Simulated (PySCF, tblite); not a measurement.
**Acetyl fluoride (C₂H₃FO): geometry, infrared bands, NMR shifts and spin-spin couplings**

What infrared bands, NMR shifts and spin-spin couplings should Acetyl fluoride (C₂H₃FO) (`CC(=O)F`) show?

Computed with tblite 0.8.0 and PySCF 2.14.0, with density-fitted response routines of our own, on a single molecule in the gas phase. Atoms are numbered from 0 throughout.

### 1 The starting structure

7 atoms, charge 0, multiplicity 1; geometry from: force field or distance geometry start.

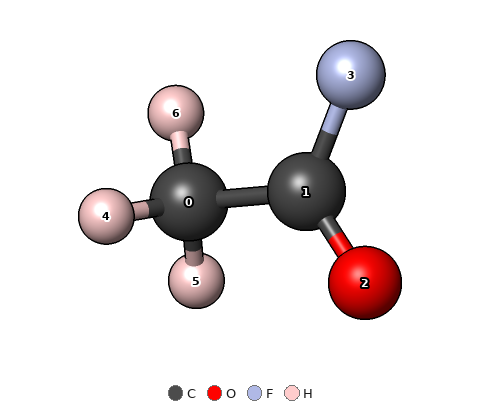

As it starts; carbon dark grey, oxygen red, fluorine light blue, hydrogen pink, atoms numbered.

### 2 Geometry optimisation with GFN2-xTB

The job: settings as JSON, then the geometry in Å.

```
{"job": {"kind": "relax", "xc": "GFN2-xTB", "basis": "xTB"}, "charge": 0, "multiplicity": 1}
C     -0.660400    -0.087900     0.004000
C      0.813900     0.043300    -0.012200
O      1.608100    -0.870500     0.254000
F      1.340500     1.251000    -0.278800
H     -1.033700    -0.032200     1.040600
H     -0.965900    -1.034900    -0.453200
H     -1.099100     0.736100    -0.581400
```

Started as:

```bash
OMP_NUM_THREADS=1 python probes_run.py task.json out
```

This one command runs all jobs of the session in turn.

**Question.** This job is followed by: GFN2-xTB harmonic vibrations, gas phase; GIAO PBE0/pcSseg-1 NMR shielding, non-relativistic, gas phase; B3LYP/pcJ-1 indirect spin-spin coupling, non-relativistic, gas phase. What will the session give for the following? strongest single infrared mode (GFN2-xTB); zero-point energy (GFN2-xTB); 13C shifts against TMS (PBE0/pcSseg-1); 1H shifts against TMS (PBE0/pcSseg-1, means over atoms taken as alike); 17O shifts against H2O (PBE0/pcSseg-1); 19F shifts against CFCl3 (PBE0/pcSseg-1); surface potential, least and greatest; largest coupling of the table (B3LYP/pcJ-1).

**Answer**, as computed:

```
                                                              quantity                     value
                             strongest single infrared mode (GFN2-xTB)     1885 cm⁻¹, 466 km/mol
                                          zero-point energy (GFN2-xTB)             29.7 kcal/mol
                                13C shifts against TMS (PBE0/pcSseg-1)           168.8, 20.1 ppm
1H shifts against TMS (PBE0/pcSseg-1, means over atoms taken as alike)                  2.24 ppm
                                17O shifts against H2O (PBE0/pcSseg-1)                 466.2 ppm
                              19F shifts against CFCl3 (PBE0/pcSseg-1)                  58.1 ppm
                              measured, and computed on the same scale       F3 δ 49.0, 58.1 ppm
                                 surface potential, least and greatest        -1.41 V and 1.39 V
                           largest coupling of the table (B3LYP/pcJ-1)  1J(C,F) C1–F3, -413.0 Hz
```

In words: Relaxing lowered the energy by 0.212 eV in 44 steps; the close pair that moved most is C1–O2, from 1.240 to 1.178 Å. All 15 modes are real, so the xTB geometry is a minimum. The strongest single mode, at 1885 cm⁻¹, moves mainly C1 and O2. GFN2-xTB is a fitted tight-binding method: band positions and strengths are rough. Its intensities can rank the bands wrongly. At PBE0/pcSseg-1: Shielding is most anisotropic at O2 (span 652 ppm, paramagnetic term -530 ppm). The one measured 19F shift is missed by +9.1 ppm (computed less measured, unscaled). Vibration, temperature and solvent are missing from the calculation, so part of the miss against the measured shifts is not the functional's. By nearest atom (PBE0/pcSseg-1), the HOMO sits on O2 73 %; F3 11 % and the LUMO on C1 48 %; O2 30 %. Of the pairs tabulated at B3LYP/pcJ-1, C1–F3 couples most strongly (-413.0 Hz; Fermi contact -372.4 Hz).

**Sources of the measured values.**

E. Pretsch, P. Bühlmann, M. Badertscher, Structure Determination of Organic Compounds, 4th ed., Springer 2009 reports, for a solution: 19F shift of F3 against CFCl3 49 ppm.

Wall-clock times with 7 atoms in the input, where recorded: PBE0/pcSseg-1 NMR shielding, 4.4 s; B3LYP/pcJ-1 indirect spin-spin coupling, 7.7 s. They ran on one thread (processor not recorded). Each time covers all that its run computed.
